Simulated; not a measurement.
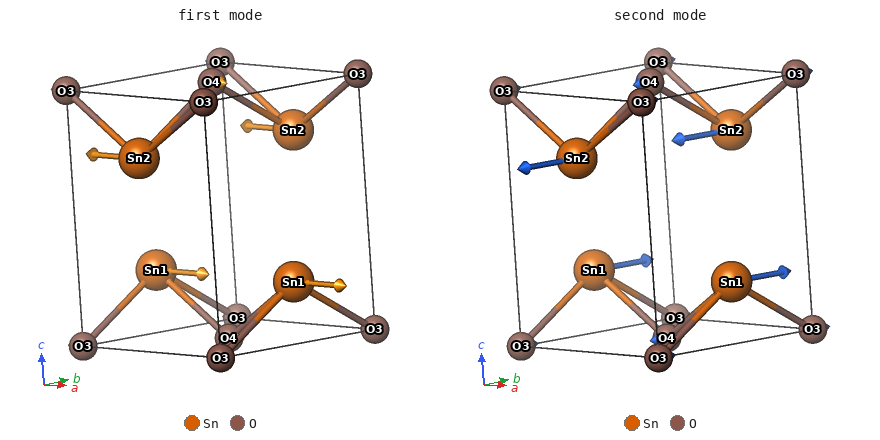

The system is SnO (P4/nmm, No. 129; 4 atoms in the cell); the picture shows the reference structure; its two panels give the patterns of the first and the second mode as arrows. The energy is mapped over two normal modes frozen in (zone-centre modes of the 4-atom cell of this scan). The first coordinate is: amplitude of mode 4 (113 cm⁻¹), largest displacement; the second: amplitude of mode 5 (113 cm⁻¹), largest displacement. Nothing is relaxed (the cell and all other modes fixed). The grid has 7 × 7 points; 10 points were computed and 39 follow by symmetry. Points are written as (first, second). All energies are given in eV per cell relative to the lowest grid point. Computed with DFT PBEsol, scalar-relativistic, plane waves, PAW. Settings: cutoff 520 eV, k-mesh 10×10×8 in the order of the run's cell vectors, gaussian smearing 0.15 eV, no spin polarisation.

Its coordinates:

```yaml
crystal:
  lattice:
    - [3.80425, 0.00000, 0.00000]
    - [0.00000, 3.80425, 0.00000]
    - [0.00000, 0.00000, 4.75058]
  atoms:
    - { symbol: Sn, position: [0.00000, 0.50000, 0.24247] }
    - { symbol: Sn, position: [0.50000, 0.00000, 0.75753] }
    - { symbol: O, position: [0.00000, 0.00000, 0.00000] }
    - { symbol: O, position: [0.50000, 0.50000, 0.00000] }
```

Range: amplitude of mode 4 (113 cm⁻¹), largest displacement from −0.232 to 0.232 Å; amplitude of mode 5 (113 cm⁻¹), largest displacement from −0.232 to 0.232 Å.

What landscape does the calculation give?

Answer. The lowest grid point is at (0.000 Å, 0.000 Å). No other kind of well shows on this grid. The highest grid point, (−0.232 Å, −0.232 Å), lies 0.622 eV above the lowest.

```tsv
second ↓, first →	−0.232	−0.155	−0.077	0.000	0.077	0.155	0.232
0.232	0.622	0.447	0.346	0.313	0.346	0.447	0.622
0.155	0.447	0.272	0.170	0.136	0.170	0.272	0.447
0.077	0.346	0.170	0.067	0.034	0.067	0.170	0.346
0.000	0.313	0.136	0.034	0.000	0.034	0.136	0.313
−0.077	0.346	0.170	0.067	0.034	0.067	0.170	0.346
−0.155	0.447	0.272	0.170	0.136	0.170	0.272	0.447
−0.232	0.622	0.447	0.346	0.313	0.346	0.447	0.622
```

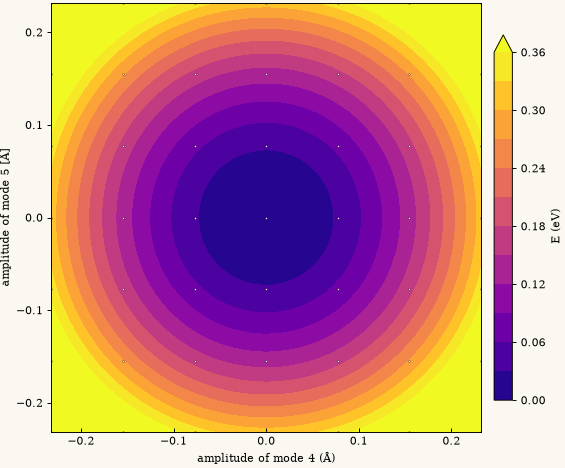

In the figure: filled contours, dots at the grid points, one colour for all values above the top of the scale. Between grid points the surface is interpolated.

Time for the 10 points that were run: 12 min on 1 thread of Arm Neoverse N1, on a shared host.

PAW datasets: the set soft_1.
